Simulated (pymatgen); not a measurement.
# Diffraction lines of Bi₂TeSe₂

Bi₂TeSe₂ is trigonal, space group R3̄m (No. 166). The neutron powder pattern was calculated from the crystal structure from 5° to 80° for neutrons of 2.41 Å (kinematic theory, the nuclei alone scatter, B factors of 0.6 to 0.9 Å²). Lines under 1 % of the strongest are left out.

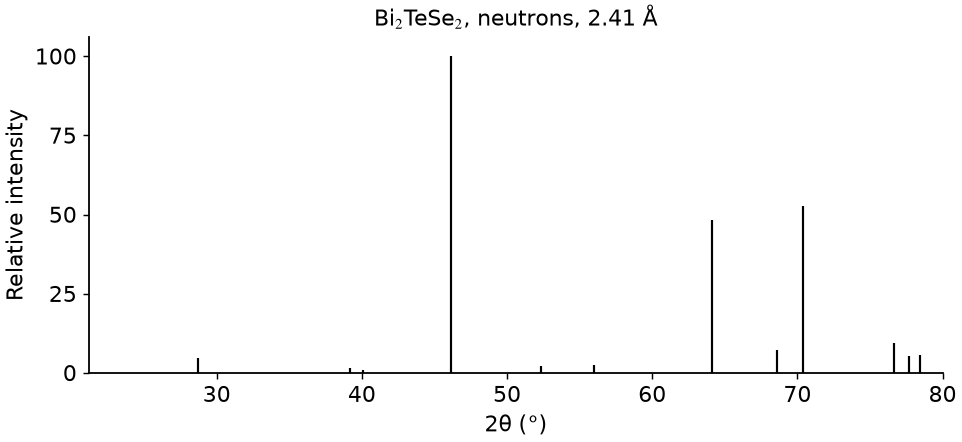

**Which spacing of lattice planes gives the strongest line?** d = λ / (2 sin θ) = 2.4100 / (2 × sin 23.060°) = 3.076 Å; the planes are (015).

**Where would the line at 64.11° stand with neutrons of 1.8 Å?** The spacing stays at 2.270 Å, so sin θ = 1.8 / (2 × 2.270) = 0.3965 and 2θ = 46.7°.

**(110) stands at 70.36° and (0 0 15) at 76.68°. What are a and c of this trigonal cell?** (110) gives a = d√(4(h² + hk + k²)/3) = 2.091 × 2.000 = 4.18 Å; (0 0 15) gives c = 15d = 15 × 1.942 = 29.13 Å.

**How many lines reach a fifth of the strongest?** Three: at 46.1°, 64.1° and 70.4°.

Run time: 1.2 s on 1 thread of Arm Neoverse V2, shared host (pymatgen, neutron powder pattern, Bi2TeSe2).
